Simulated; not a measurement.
System: FeAs₂, space group Pnnm (No. 58).

Input file:
```
crystal:
  lattice:
    - [5.2439167593, 0.0, 0.0]
    - [0.0, 5.9067598064, 0.0]
    - [0.0, 0.0, 2.8399852497]
  atoms:
    - { symbol: Fe, position: [0.0, 0.0, 0.0] }
    - { symbol: Fe, position: [0.5, 0.5, 0.5] }
    - { symbol: As, position: [0.1792079362, 0.3603933827, 0.0] }
    - { symbol: As, position: [0.8207920638, 0.6396066173, 0.0] }
    - { symbol: As, position: [0.6792079362, 0.1396066173, 0.5] }
    - { symbol: As, position: [0.3207920638, 0.8603933827, 0.5] }
kpoints:
  mp_grid: { grid: [4, 4, 8] }
hamiltonian:
  xc: pbesol
scf:
  occupations: { method: fixed }
phonons:
  method: dfpt
  dielectric: true
  qpoints: [[0, 0, 0]]
  rigid_motions: translations
```

Launched with:
```bash
dft run input.yaml --threads 4 --pin off --max-ram 5529MiB --backend cpu --events-out ev --progress --plain --runs-dir out
```

Calculation: Born effective charges by linear response at the zone centre, in units of the proton charge, Cartesian axes of the given cell; DFT, PBEsol, plane waves, PAW. Level: PBEsol, no spin polarisation.

```tsv
setting	value
periodic directions	3
potentials	PAW
wave cutoff	420 eV
k mesh	4×4×8
```

Describe the result: the mean Born effective charge of each atom. The cases: Fe 1; Fe 2; As 1; As 2; As 3; As 4.

Fe 1 and Fe 2 share the largest size, 6.61 e, and the charges add up to 0.00 e. Fe 1 and Fe 2 are equally anisotropic; for Fe 1: its diagonal components run from −7.18 to −6.15 e.

| atom | mean Born effective charge (e) | Born charge xx (e) | Born charge zz (e) |
| --- | --- | --- | --- |
| Fe 1 | −6.61 | −6.496 | −7.182 |
| Fe 2 | −6.61 | −6.496 | −7.182 |
| As 1 | 3.31 | 3.248 | 3.591 |
| As 2 | 3.31 | 3.248 | 3.591 |
| As 3 | 3.31 | 3.248 | 3.591 |
| As 4 | 3.31 | 3.248 | 3.591 |

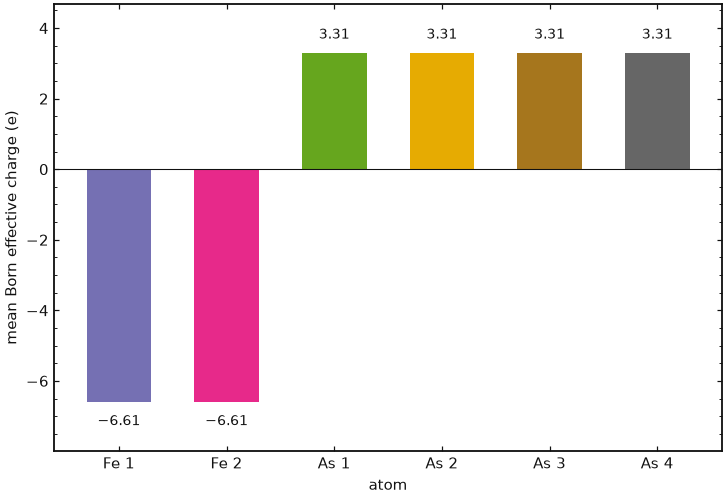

Note: field response not settled on the k mesh; run without spin, though Fe often carries a moment.

The PBEsol phonon run behind this needed 3.1 min (wall time) on 4 threads of Arm Neoverse V1, with a peak memory of 1.7 GiB. The host was shared, so the time is rough. The program was a development build.
